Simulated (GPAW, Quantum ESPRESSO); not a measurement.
# The K absorption edge of Ti beside the emission into the same level

Ti in the cubic space group Fm3̄m, a = 4.060 Å. The nearest neighbours of the Ti atom in question are 12 Ti at 2.87 Å. GPAW gave the spectrum, with LDA and dipole transitions into the empty bands. The core level stays filled, so the final states are those of the ground state. Each line is drawn as a Gaussian of 0.94 eV full width that widens to 3.5 eV at 25 eV.

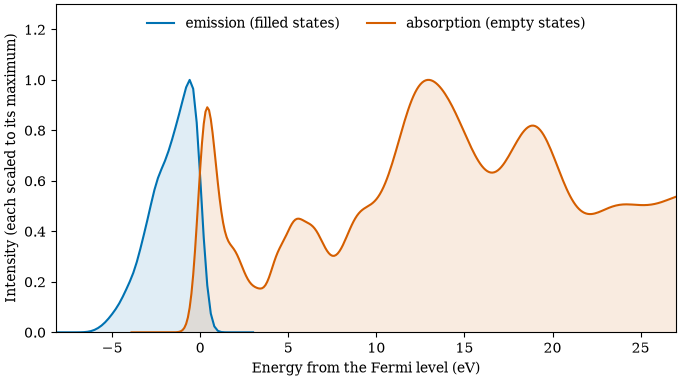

The emission is strongest 0.6 eV below the Fermi level, the absorption 13.0 eV above it. There is no gap on the mesh used, so the filled and empty parts meet. Both parts show p states of the Ti atom: emission the filled ones, absorption the empty ones. Small even ripples can come from the mesh. Quadrupole transitions into the 3d states, which add to the pre-edge, are left out. The missing core hole would change the absorption, in the first few eV most of all. Ti normally takes another structure (P6₃/mmc).

The underlying crystal structure is not the ambient form of Ti, or its cell was measured under non-ambient conditions.

Unless a measurement is named, the values are calculated.

What the underlying runs cost (LDA, Ti, 1 atom), all on 4 MPI ranks of Arm Neoverse V2, shared host:

| program | run | k-mesh | cutoff | spectrum's k-mesh | empty bands | wall time |
| --- | --- | --- | --- | --- | --- | --- |
| Quantum ESPRESSO's pw.x | SCF | 11×11×11 | 40 Ry | – | – | 2.3 s |
| GPAW | core-level spectrum | 14×14×14 | 500 eV | 13×13×13 | 18 | – |

[This study's Quantum ESPRESSO runs used version 7.5.]
